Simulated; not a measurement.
**AsH− (doublet): PBE, r2SCAN over a scan of the distance As1–H2, aug-cc-pVDZ**

How well do these functionals follow the top wave-function level for AsH− (doublet) over a scan of the distance As1–H2?

Computed with an electronic-structure code, Gaussian basis. Level: aug-cc-pVDZ, all electrons in the functionals.

The runs, in order: PBE, r2SCAN, at 1.260 Å; 1.414 Å; 1.548 Å; 1.662 Å; 1.870 Å; 2.178 Å; 2.489 Å; 2.861 Å; 3.320 Å; 4.263 Å; 5.233 Å.

1 further run of the same task is left out (for a known fault of the program). Runs told in other sessions of the task aren't counted.

**1. The system**

The geometry derives from a PBE0/def2-TZVPD stationary point (not a proven minimum). One bond is set to the value named and the two fragments are kept rigid. No spin-orbit coupling is included. The filled d shell of As may be among the frozen orbitals whatever the setting's name suggests.

2 atoms, charge -1, spin multiplicity 2.

Atoms are counted from 1 here; the program's logs count them from 0.

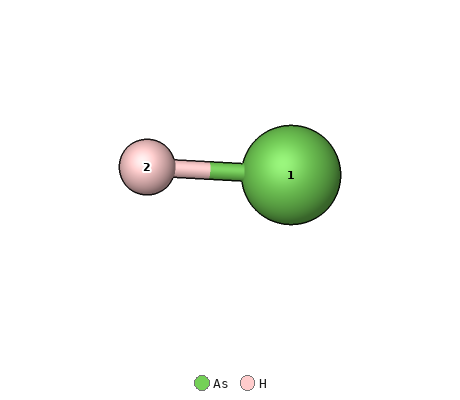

The structure; arsenic green, hydrogen pink; atoms are numbered from 1 in the order of the file.

No dispersion term is added.

The geometry shown and the zero of energy belong to the point 1.548 Å. The yardstick, FCI, and other wave-function levels (R restricted, U unrestricted, valence and pair active spaces) come from earlier runs.

**2. PBE, 1.260 Å**

in.yaml reads:

```yaml
crystal:
  periodic: [false, false, false]
  atoms:
    - {symbol: As, position_ang: [0.000000, 0.000000, 0.000000]}
    - {symbol: H, position_ang: [0.000000, 0.000000, 1.260000]}
basis:
  gaussian: {orbitals: aug-cc-pVDZ}
total_charge: -1
magnetization: {spin_polarized: true, initial_magnetization: 1}
hamiltonian: {xc: {name: PBE}}
output: {orbitals: {seedname: orbitals}}
```

Run with:

```bash
$ dft run in.yaml --threads 1 --pin off --events-out ev --progress --plain --max-ram 4096MiB --backend cpu
```

Output:

```text
Functional definition: PBE
  name "PBE"
  cite "Perdew, Burke & Ernzerhof, Phys. Rev. Lett. 77, 3865 (1996) doi:10.1103/PhysRevLett.77.3865"
  parent pbe
  parameter kappa = 0.804
  parameter beta = 0.06672455060314922
  exchange = pbe_x(kappa = kappa, mu = beta*pi^2/3)
  correlation = pbe_c(beta = beta)
498 factors; their error is unknown
mean field evaluation 1: about -60845.3039 eV, gradient 1.2e1 eV
mean field evaluation 2: about -60844.9485 eV, gradient 1.3e1 eV
mean field evaluation 4: about -60845.9819 eV, gradient 2.9e-1 eV
mean field evaluation 8: about -60845.9781 eV, gradient 2.2e-3 eV
mean field evaluation 16: about -60842.2187 eV, gradient 7.7e0 eV
mean field evaluation 32: about -60844.1796 eV, gradient 8.9e-1 eV
mean field -60845.97808809 eV, -2236.0484518522 hartree, gradient 3.9e-5 eV, S^2 0.753258; 8 other end points of the search recorded, 0 dependent functions left out
reference -60845.97811646 eV, -2236.0484528948 hartree; 18, 17 occupied and 27, 28 virtual orbitals, 498 factors
Total energy: -60845.97811646 eV, -2236.0484528948 hartree
```

Run time: 2.4 s. Hardware: 1 thread of AMD EPYC 7R13, shared host; peak memory 0.33 GiB.

From the report: ⟨S²⟩ of the determinant 0.753 (pure doublet: 0.75).

**3. PBE, 1.414 Å**

in.yaml: that of step 2 with these lines changed.

```diff
@@ -4,3 +4,3 @@
     - {symbol: As, position_ang: [0.000000, 0.000000, 0.000000]}
-    - {symbol: H, position_ang: [0.000000, 0.000000, 1.260000]}
+    - {symbol: H, position_ang: [0.000000, 0.000000, 1.414000]}
 basis:
```

The command is unchanged.

Output:

```text
Functional definition: PBE
  name "PBE"
  cite "Perdew, Burke & Ernzerhof, Phys. Rev. Lett. 77, 3865 (1996) doi:10.1103/PhysRevLett.77.3865"
  parent pbe
  parameter kappa = 0.804
  parameter beta = 0.06672455060314922
  exchange = pbe_x(kappa = kappa, mu = beta*pi^2/3)
  correlation = pbe_c(beta = beta)
498 factors; their error is unknown
mean field evaluation 1: about -60846.0663 eV, gradient 1.3e1 eV
mean field evaluation 2: about -60845.4291 eV, gradient 1.5e1 eV
mean field evaluation 4: about -60846.9047 eV, gradient 3.8e-1 eV
mean field evaluation 8: about -60846.8993 eV, gradient 2.8e-2 eV
mean field evaluation 16: about -60844.3707 eV, gradient 7.7e0 eV
mean field evaluation 32: about -60844.8180 eV, gradient 3.4e-4 eV
mean field evaluation 64: about -60846.8198 eV, gradient 2.3e0 eV
mean field -60846.89927292 eV, -2236.0823047702 hartree, gradient 9.1e-6 eV, S^2 0.753257; 8 other end points of the search recorded, 0 dependent functions left out
reference -60846.89930132 eV, -2236.0823058139 hartree; 18, 17 occupied and 27, 28 virtual orbitals, 498 factors
Total energy: -60846.89930132 eV, -2236.0823058139 hartree
```

Wall time 2.3 s (1 thread of AMD EPYC 7R13, shared host); peak memory 0.33 GiB.

From the report: ⟨S²⟩ of the determinant 0.753 (pure doublet: 0.75).

**4. PBE, 1.548 Å**

in.yaml: that of step 3 with these lines changed.

```diff
@@ -4,3 +4,3 @@
     - {symbol: As, position_ang: [0.000000, 0.000000, 0.000000]}
-    - {symbol: H, position_ang: [0.000000, 0.000000, 1.414000]}
+    - {symbol: H, position_ang: [0.000000, 0.000000, 1.547800]}
 basis:
```

The command is unchanged.

Output:

```text
Functional definition: PBE
  name "PBE"
  cite "Perdew, Burke & Ernzerhof, Phys. Rev. Lett. 77, 3865 (1996) doi:10.1103/PhysRevLett.77.3865"
  parent pbe
  parameter kappa = 0.804
  parameter beta = 0.06672455060314922
  exchange = pbe_x(kappa = kappa, mu = beta*pi^2/3)
  correlation = pbe_c(beta = beta)
498 factors; their error is unknown
mean field evaluation 1: about -60846.0987 eV, gradient 1.3e1 eV
mean field evaluation 2: about -60845.0820 eV, gradient 1.7e1 eV
mean field evaluation 4: about -60847.1130 eV, gradient 6.4e-1 eV
mean field evaluation 8: about -60847.1101 eV, gradient 6.2e-3 eV
mean field evaluation 16: about -60844.2739 eV, gradient 7.9e0 eV
mean field evaluation 32: about -60844.6106 eV, gradient 7.7e0 eV
mean field evaluation 64: about -60847.1101 eV, gradient 2.0e-5 eV
mean field -60847.11006418 eV, -2236.0900512062 hartree, gradient 2.0e-5 eV, S^2 0.753327; 8 other end points of the search recorded, 0 dependent functions left out
reference -60847.11009290 eV, -2236.0900522617 hartree; 18, 17 occupied and 27, 28 virtual orbitals, 498 factors
Total energy: -60847.11009290 eV, -2236.0900522617 hartree
```

Wall time 2.4 s (1 thread of AMD EPYC 7R13, shared host); peak memory 0.33 GiB.

From the report: ⟨S²⟩ of the determinant 0.753 (pure doublet: 0.75).

**5. PBE, 1.662 Å**

in.yaml: that of step 4 with these lines changed.

```diff
@@ -4,3 +4,3 @@
     - {symbol: As, position_ang: [0.000000, 0.000000, 0.000000]}
-    - {symbol: H, position_ang: [0.000000, 0.000000, 1.547800]}
+    - {symbol: H, position_ang: [0.000000, 0.000000, 1.662000]}
 basis:
```

The command is unchanged.

Output:

```text
Functional definition: PBE
  name "PBE"
  cite "Perdew, Burke & Ernzerhof, Phys. Rev. Lett. 77, 3865 (1996) doi:10.1103/PhysRevLett.77.3865"
  parent pbe
  parameter kappa = 0.804
  parameter beta = 0.06672455060314922
  exchange = pbe_x(kappa = kappa, mu = beta*pi^2/3)
  correlation = pbe_c(beta = beta)
498 factors; their error is unknown
mean field evaluation 1: about -60845.8567 eV, gradient 1.4e1 eV
mean field evaluation 2: about -60844.3094 eV, gradient 1.9e1 eV
mean field evaluation 4: about -60847.0536 eV, gradient 8.5e-1 eV
mean field evaluation 8: about -60847.0545 eV, gradient 4.7e-2 eV
mean field evaluation 16: about -60846.9424 eV, gradient 2.8e0 eV
mean field evaluation 32: about -60845.0636 eV, gradient 2.4e-4 eV
mean field evaluation 64: about -60845.7667 eV, gradient 2.3e0 eV
mean field -60847.05448704 eV, -2236.0880087839 hartree, gradient 4.4e-6 eV, S^2 0.753484; 8 other end points of the search recorded, 0 dependent functions left out
reference -60847.05451612 eV, -2236.0880098526 hartree; 18, 17 occupied and 27, 28 virtual orbitals, 498 factors
Total energy: -60847.05451612 eV, -2236.0880098526 hartree
```

It took 2.3 s on 1 thread of AMD EPYC 7R13, shared host; peak memory 0.33 GiB.

From the report: ⟨S²⟩ of the determinant 0.753 (pure doublet: 0.75).

From 1.548 Å: +1.3 kcal/mol.

**6. PBE, 1.870 Å**

in.yaml: that of step 5 with these lines changed.

```diff
@@ -4,3 +4,3 @@
     - {symbol: As, position_ang: [0.000000, 0.000000, 0.000000]}
-    - {symbol: H, position_ang: [0.000000, 0.000000, 1.662000]}
+    - {symbol: H, position_ang: [0.000000, 0.000000, 1.870000]}
 basis:
```

Launched as before.

Output:

```text
Functional definition: PBE
  name "PBE"
  cite "Perdew, Burke & Ernzerhof, Phys. Rev. Lett. 77, 3865 (1996) doi:10.1103/PhysRevLett.77.3865"
  parent pbe
  parameter kappa = 0.804
  parameter beta = 0.06672455060314922
  exchange = pbe_x(kappa = kappa, mu = beta*pi^2/3)
  correlation = pbe_c(beta = beta)
498 factors; their error is unknown
mean field evaluation 1: about -60845.0475 eV, gradient 1.6e1 eV
mean field evaluation 2: about -60841.5431 eV, gradient 2.5e1 eV
mean field evaluation 4: about -60846.6769 eV, gradient 1.3e0 eV
mean field evaluation 8: about -60846.6860 eV, gradient 5.5e-2 eV
mean field evaluation 16: about -60846.6861 eV, gradient 1.2e-5 eV
mean field evaluation 32: about -60846.6861 eV, gradient 9.8e-4 eV
mean field evaluation 64: about -60845.1528 eV, gradient 3.0e-2 eV
mean field -60846.68607796 eV, -2236.0744699998 hartree, gradient 1.0e-5 eV, S^2 0.754221; 8 other end points of the search recorded, 0 dependent functions left out
reference -60846.68610787 eV, -2236.0744710990 hartree; 18, 17 occupied and 27, 28 virtual orbitals, 498 factors
Total energy: -60846.68610787 eV, -2236.0744710990 hartree
```

It took 2.3 s on 1 thread of AMD EPYC 7R13, shared host; peak memory 0.33 GiB.

From the report: ⟨S²⟩ of the determinant 0.754 (pure doublet: 0.75).

From 1.548 Å: +9.8 kcal/mol.

**7. PBE, 2.178 Å**

in.yaml: that of step 6 with these lines changed.

```diff
@@ -4,3 +4,3 @@
     - {symbol: As, position_ang: [0.000000, 0.000000, 0.000000]}
-    - {symbol: H, position_ang: [0.000000, 0.000000, 1.870000]}
+    - {symbol: H, position_ang: [0.000000, 0.000000, 2.178000]}
 basis:
```

Same command.

Output:

```text
Functional definition: PBE
  name "PBE"
  cite "Perdew, Burke & Ernzerhof, Phys. Rev. Lett. 77, 3865 (1996) doi:10.1103/PhysRevLett.77.3865"
  parent pbe
  parameter kappa = 0.804
  parameter beta = 0.06672455060314922
  exchange = pbe_x(kappa = kappa, mu = beta*pi^2/3)
  correlation = pbe_c(beta = beta)
498 factors; their error is unknown
mean field evaluation 1: about -60843.3788 eV, gradient 1.8e1 eV
mean field evaluation 2: about -60833.8347 eV, gradient 3.3e1 eV
mean field evaluation 4: about -60845.9019 eV, gradient 2.4e0 eV
mean field evaluation 8: about -60845.9617 eV, gradient 2.9e-2 eV
mean field evaluation 16: about -60844.4549 eV, gradient 5.4e0 eV
mean field evaluation 32: about -60844.4549 eV, gradient 5.4e0 eV
mean field evaluation 64: about -60843.9111 eV, gradient 7.3e0 eV
mean field -60845.96178582 eV, -2236.0478527548 hartree, gradient 2.5e-5 eV, S^2 0.758350; 10 other end points of the search recorded, 0 dependent functions left out
reference -60845.96181710 eV, -2236.0478539042 hartree; 18, 17 occupied and 27, 28 virtual orbitals, 498 factors
Total energy: -60845.96181710 eV, -2236.0478539042 hartree
```

It took 2.6 s on 1 thread of AMD EPYC 7R13, shared host; peak memory 0.33 GiB.

From the report: ⟨S²⟩ of the determinant 0.758 (pure doublet: 0.75).

From 1.548 Å: +26.5 kcal/mol.

**8. PBE, 2.489 Å**

in.yaml: that of step 7 with these lines changed.

```diff
@@ -4,3 +4,3 @@
     - {symbol: As, position_ang: [0.000000, 0.000000, 0.000000]}
-    - {symbol: H, position_ang: [0.000000, 0.000000, 2.178000]}
+    - {symbol: H, position_ang: [0.000000, 0.000000, 2.489000]}
 basis:
```

The command is unchanged.

Output, shortened:

```text
Functional definition: PBE
  name "PBE"
  cite "Perdew, Burke & Ernzerhof, Phys. Rev. Lett. 77, 3865 (1996) doi:10.1103/PhysRevLett.77.3865"
  parent pbe
[...]
498 factors; their error is unknown
[...]
mean field -60845.29922453 eV, -2236.0235040762 hartree, gradient 1.1e-6 eV, S^2 0.782610; 14 other end points of the search recorded, 0 dependent functions left out
reference -60845.29925663 eV, -2236.0235052561 hartree; 18, 17 occupied and 27, 28 virtual orbitals, 498 factors
Total energy: -60845.29925663 eV, -2236.0235052561 hartree
```

Run time: 3.9 s. Hardware: 1 thread of AMD EPYC 7R13, shared host; peak memory 0.33 GiB.

From the report: ⟨S²⟩ of the determinant 0.783 (pure doublet: 0.75).

From 1.548 Å: +41.8 kcal/mol.

**9. PBE, 2.861 Å**

in.yaml: that of step 8 with these lines changed.

```diff
@@ -4,3 +4,3 @@
     - {symbol: As, position_ang: [0.000000, 0.000000, 0.000000]}
-    - {symbol: H, position_ang: [0.000000, 0.000000, 2.489000]}
+    - {symbol: H, position_ang: [0.000000, 0.000000, 2.861000]}
 basis:
```

Launched as before.

Output, shortened:

```text
Functional definition: PBE
  name "PBE"
  cite "Perdew, Burke & Ernzerhof, Phys. Rev. Lett. 77, 3865 (1996) doi:10.1103/PhysRevLett.77.3865"
  parent pbe
[...]
498 factors; their error is unknown
[...]
mean field -60844.77127718 eV, -2236.0041023691 hartree, gradient 2.8e-5 eV, S^2 1.274973; 19 other end points of the search recorded, 0 dependent functions left out
reference -60844.77130974 eV, -2236.0041035657 hartree; 18, 17 occupied and 27, 28 virtual orbitals, 498 factors
Total energy: -60844.77130974 eV, -2236.0041035657 hartree
```

Wall time 4.1 s (1 thread of AMD EPYC 7R13, shared host); peak memory 0.33 GiB.

From the report: ⟨S²⟩ of the determinant 1.275 (pure doublet: 0.75). The determinant of PBE (⟨S²⟩ 1.27) is far from a pure spin state, so its energy mixes those of several spin states; that is harmless only where they are near-degenerate.

From 1.548 Å: +53.9 kcal/mol.

**10. PBE, 3.320 Å**

in.yaml: that of step 9 with these lines changed.

```diff
@@ -4,3 +4,3 @@
     - {symbol: As, position_ang: [0.000000, 0.000000, 0.000000]}
-    - {symbol: H, position_ang: [0.000000, 0.000000, 2.861000]}
+    - {symbol: H, position_ang: [0.000000, 0.000000, 3.320000]}
 basis:
```

Launched as before.

Output, shortened:

```text
Functional definition: PBE
  name "PBE"
  cite "Perdew, Burke & Ernzerhof, Phys. Rev. Lett. 77, 3865 (1996) doi:10.1103/PhysRevLett.77.3865"
  parent pbe
[...]
498 factors; their error is unknown
[...]
mean field -60844.49329039 eV, -2235.9938865432 hartree, gradient 7.3e-6 eV, S^2 1.622345; 21 other end points of the search recorded, 0 dependent functions left out
reference -60844.49332444 eV, -2235.9938877942 hartree; 18, 17 occupied and 27, 28 virtual orbitals, 498 factors
Total energy: -60844.49332444 eV, -2235.9938877942 hartree
```

Run time: 8 s. Hardware: 1 thread of AMD EPYC 7R13, shared host; peak memory 0.33 GiB.

From the report: ⟨S²⟩ of the determinant 1.622 (pure doublet: 0.75). The determinant of PBE (⟨S²⟩ 1.62) is far from a pure spin state, so its energy mixes those of several spin states; that is harmless only where they are near-degenerate.

From 1.548 Å: +60.3 kcal/mol.

**11. PBE, 4.263 Å**

in.yaml: that of step 10 with these lines changed.

```diff
@@ -4,3 +4,3 @@
     - {symbol: As, position_ang: [0.000000, 0.000000, 0.000000]}
-    - {symbol: H, position_ang: [0.000000, 0.000000, 3.320000]}
+    - {symbol: H, position_ang: [0.000000, 0.000000, 4.263000]}
 basis:
```

Launched as before.

Output, shortened:

```text
Functional definition: PBE
  name "PBE"
  cite "Perdew, Burke & Ernzerhof, Phys. Rev. Lett. 77, 3865 (1996) doi:10.1103/PhysRevLett.77.3865"
  parent pbe
[...]
498 factors; their error is unknown
[...]
mean field -60844.35850504 eV, -2235.9889332727 hartree, gradient 6.0e-6 eV, S^2 1.756499; 20 other end points of the search recorded, 0 dependent functions left out
reference -60844.35854236 eV, -2235.9889346444 hartree; 18, 17 occupied and 27, 28 virtual orbitals, 498 factors
Total energy: -60844.35854236 eV, -2235.9889346444 hartree
```

Wall time 13 s (1 thread of AMD EPYC 7R13, shared host); peak memory 0.33 GiB.

From the report: ⟨S²⟩ of the determinant 1.756 (pure doublet: 0.75). The determinant of PBE (⟨S²⟩ 1.76) is far from a pure spin state, so its energy mixes those of several spin states; that is harmless only where they are near-degenerate.

From 1.548 Å: +63.5 kcal/mol.

**12. PBE, 5.233 Å**

in.yaml: that of step 11 with these lines changed.

```diff
@@ -4,3 +4,3 @@
     - {symbol: As, position_ang: [0.000000, 0.000000, 0.000000]}
-    - {symbol: H, position_ang: [0.000000, 0.000000, 4.263000]}
+    - {symbol: H, position_ang: [0.000000, 0.000000, 5.233000]}
 basis:
```

The command is unchanged.

Output, shortened:

```text
Functional definition: PBE
  name "PBE"
  cite "Perdew, Burke & Ernzerhof, Phys. Rev. Lett. 77, 3865 (1996) doi:10.1103/PhysRevLett.77.3865"
  parent pbe
[...]
498 factors; their error is unknown
[...]
mean field -60844.37033662 eV, -2235.9893680754 hartree, gradient 7.5e-6 eV, S^2 1.758759; 31 other end points of the search recorded, 0 dependent functions left out
reference -60844.37037624 eV, -2235.9893695312 hartree; 18, 17 occupied and 27, 28 virtual orbitals, 498 factors
Total energy: -60844.37037624 eV, -2235.9893695312 hartree
```

It took 16 s on 1 thread of AMD EPYC 7R13, shared host; peak memory 0.33 GiB.

From the report: ⟨S²⟩ of the determinant 1.759 (pure doublet: 0.75). The determinant of PBE (⟨S²⟩ 1.76) is far from a pure spin state, so its energy mixes those of several spin states; that is harmless only where they are near-degenerate.

From 1.548 Å: +63.2 kcal/mol.

**13. r2SCAN, 1.260 Å**

in.yaml reads:

```yaml
crystal:
  periodic: [false, false, false]
  atoms:
    - {symbol: As, position_ang: [0.000000, 0.000000, 0.000000]}
    - {symbol: H, position_ang: [0.000000, 0.000000, 1.260000]}
basis:
  gaussian: {orbitals: aug-cc-pVDZ}
total_charge: -1
magnetization: {spin_polarized: true, initial_magnetization: 1}
hamiltonian: {xc: {name: r2SCAN}}
output: {forces: true}
```

The command is unchanged.

Output, shortened:

```text
Functional definition: r2SCAN
  name "r2SCAN"
  cite "Furness, Kaplan, Ning, Perdew & Sun, J. Phys. Chem. Lett. 11, 8208 (2020) doi:10.1021/acs.jpclett.0c02405"
  cite "Furness, Kaplan, Ning, Perdew & Sun, J. Phys. Chem. Lett. 11, 9248 (2020) doi:10.1021/acs.jpclett.0c03077"
  parent r2scan
[...]
498 factors; their error is unknown
[...]
mean field -60854.96865131 eV, -2236.3788489563 hartree, gradient 5.0e-5 eV, S^2 0.757061; 1 other end points of the search recorded, 0 dependent functions left out
[...]
reference -60854.96868246 eV, -2236.3788501010 hartree; 18, 17 occupied and 27, 28 virtual orbitals, 498 factors
Total energy: -60854.96868246 eV, -2236.3788501010 hartree
Atom 0 at     0.000000     0.000000     0.000000 Å, force    -0.000000     0.000000    -9.190303 eV/Å
Atom 1 at     0.000000     0.000000     1.260000 Å, force     0.000000     0.000000     9.190303 eV/Å
Dipole moment:     0.000000     0.000000     0.124322 e Å
```

It took 2 s on 1 thread of AMD EPYC 7R13, shared host; peak memory 0.33 GiB.

From the report: ⟨S²⟩ of the determinant 0.757 (pure doublet: 0.75).

**14. r2SCAN, 1.414 Å**

in.yaml: that of step 13 with these lines changed.

```diff
@@ -4,3 +4,3 @@
     - {symbol: As, position_ang: [0.000000, 0.000000, 0.000000]}
-    - {symbol: H, position_ang: [0.000000, 0.000000, 1.260000]}
+    - {symbol: H, position_ang: [0.000000, 0.000000, 1.414000]}
 basis:
```

Same command.

Output, shortened:

```text
Functional definition: r2SCAN
  name "r2SCAN"
  cite "Furness, Kaplan, Ning, Perdew & Sun, J. Phys. Chem. Lett. 11, 8208 (2020) doi:10.1021/acs.jpclett.0c02405"
  cite "Furness, Kaplan, Ning, Perdew & Sun, J. Phys. Chem. Lett. 11, 9248 (2020) doi:10.1021/acs.jpclett.0c03077"
  parent r2scan
[...]
498 factors; their error is unknown
[...]
mean field -60855.84497934 eV, -2236.4110534176 hartree, gradient 5.3e-5 eV, S^2 0.756951; 1 other end points of the search recorded, 0 dependent functions left out
[...]
reference -60855.84501082 eV, -2236.4110545742 hartree; 18, 17 occupied and 27, 28 virtual orbitals, 498 factors
Total energy: -60855.84501082 eV, -2236.4110545742 hartree
Atom 0 at     0.000000     0.000000     0.000000 Å, force    -0.000000    -0.000000    -2.885222 eV/Å
Atom 1 at     0.000000     0.000000     1.414000 Å, force     0.000000    -0.000000     2.885222 eV/Å
Dipole moment:    -0.000000    -0.000000     0.050198 e Å
```

It took 2 s on 1 thread of AMD EPYC 7R13, shared host; peak memory 0.33 GiB.

From the report: ⟨S²⟩ of the determinant 0.757 (pure doublet: 0.75).

**15. r2SCAN, 1.548 Å**

in.yaml: that of step 14 with these lines changed.

```diff
@@ -4,3 +4,3 @@
     - {symbol: As, position_ang: [0.000000, 0.000000, 0.000000]}
-    - {symbol: H, position_ang: [0.000000, 0.000000, 1.414000]}
+    - {symbol: H, position_ang: [0.000000, 0.000000, 1.547800]}
 basis:
```

The command is unchanged.

Output, shortened:

```text
Functional definition: r2SCAN
  name "r2SCAN"
  cite "Furness, Kaplan, Ning, Perdew & Sun, J. Phys. Chem. Lett. 11, 8208 (2020) doi:10.1021/acs.jpclett.0c02405"
  cite "Furness, Kaplan, Ning, Perdew & Sun, J. Phys. Chem. Lett. 11, 9248 (2020) doi:10.1021/acs.jpclett.0c03077"
  parent r2scan
[...]
498 factors; their error is unknown
[...]
mean field -60856.01825039 eV, -2236.4174210110 hartree, gradient 6.0e-5 eV, S^2 0.756930; 1 other end points of the search recorded, 0 dependent functions left out
[...]
reference -60856.01828232 eV, -2236.4174221846 hartree; 18, 17 occupied and 27, 28 virtual orbitals, 498 factors
Total energy: -60856.01828232 eV, -2236.4174221846 hartree
Atom 0 at     0.000000     0.000000     0.000000 Å, force    -0.000000     0.000000     0.003452 eV/Å
Atom 1 at     0.000000     0.000000     1.547800 Å, force    -0.000000    -0.000000    -0.003452 eV/Å
Dipole moment:     0.000000    -0.000000    -0.021784 e Å
```

Wall time 2.1 s (1 thread of AMD EPYC 7R13, shared host); peak memory 0.33 GiB.

From the report: ⟨S²⟩ of the determinant 0.757 (pure doublet: 0.75).

(Continued in part 2 of 2.)
